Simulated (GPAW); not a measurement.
FeB (Cmcm), B K edge of atom 3, with 2 B at 1.78 Å, 4 Fe at 2.15 Å, 2 Fe at 2.17 Å and 1 Fe at 2.18 Å (9-fold, site symmetry m2m). Method: GPAW, LDA, excited-electron core hole (neutral cell), 16-atom cell with 5.0 Å between holes, 5×5×4 k points, dipole transitions, Gaussian full width 0.9 eV up to 4 eV, rising linearly to 3.5 eV at 25 eV.

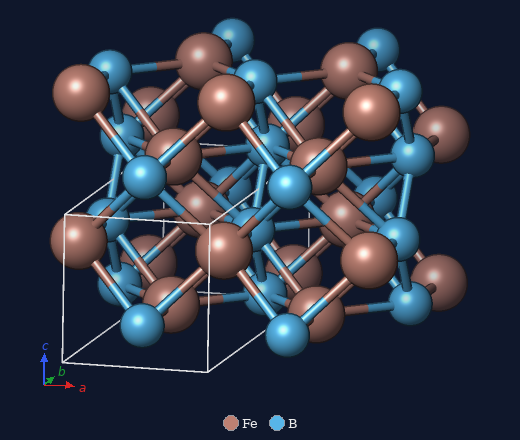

The structure (iron pink, boron blue). 2×1×2 conventional cells are drawn. Some periodic images of atoms are drawn too.

```
Fe B
1.0
     1.45245   -3.79190    0.00000
     1.45245    3.79190    0.00000
     0.00000    0.00000    2.92077
Fe B
2 2
Direct
  0.14577 0.85423 0.25000
  0.85423 0.14577 0.75000
  0.43339 0.56661 0.25000
  0.56661 0.43339 0.75000
```

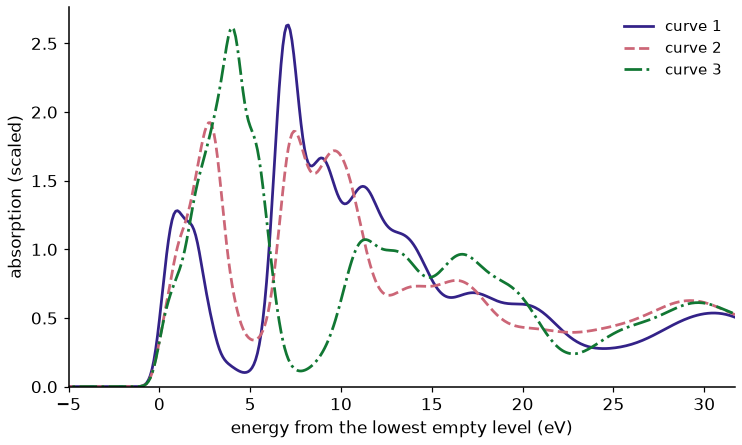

Energy from the lowest empty level; a common scale on which the isotropic spectrum has a mean of 1 over the first 20 eV.

Question: The curves are for the electric vector along different Cartesian axes of the cell as given, averaged over the symmetry-equivalent atoms. Which is which?

Curve 1: along z, main maxima 1.0 eV (1.28), 7.1 eV (2.63), 8.9 eV (1.67) and 11.2 eV (1.46). Curve 2: along y, main maxima 2.8 eV (1.92), 7.4 eV (1.86) and 9.6 eV (1.72). Curve 3: along x, main maxima 4.0 eV (2.62), 11.3 eV (1.07) and 16.7 eV (0.96). A K edge sees empty p states on the absorber. Each direction probes the empty orbitals that point along it. The hole lies in one spin channel, while the script sums the empty states of both and takes the lower zero; where the two channels are split, this blurs and shifts the curve. The spins start ferromagnetically in a simple order, which needn't be the measured one; gap and edge can depend on it.

Run times and hardware (GPAW, LDA, spin-polarised, FeB, cutoff 430 eV), all on 4 MPI ranks of Arm Neoverse V1, shared host:

| run | atoms | k-mesh | spectrum's k-mesh | empty bands | core hole | wall time |
| --- | --- | --- | --- | --- | --- | --- |
| SCF | 4 | 9×9×8 | – | – | – | 42 s |
| core-level spectrum | 16 | 4×4×4 | 5×5×4 | 120 | XCH | 7.3 min |

[Banner, clock and machine lines of the logs are left out without a mark of their own.]

[Logs are printed without paths, hosts, clocks, repeated set-up lines and the standing remarks that a program may print on its own settings, such as how far it seeks lower states.]

[Hosts, paths, dates, database ids (printed as entryN), source tags and the programs' standing remarks are cut or masked in the printed files.]

[Lists of maxima count a maximum above −3 eV only where it reaches 4 % of the highest in the window and stands out from its surroundings by 2 % of it (1.5 % where it reaches 55 %); shoulders and weaker maxima are passed over, and of the rest the first, up to two pre-edge ones and the few strongest are named.]
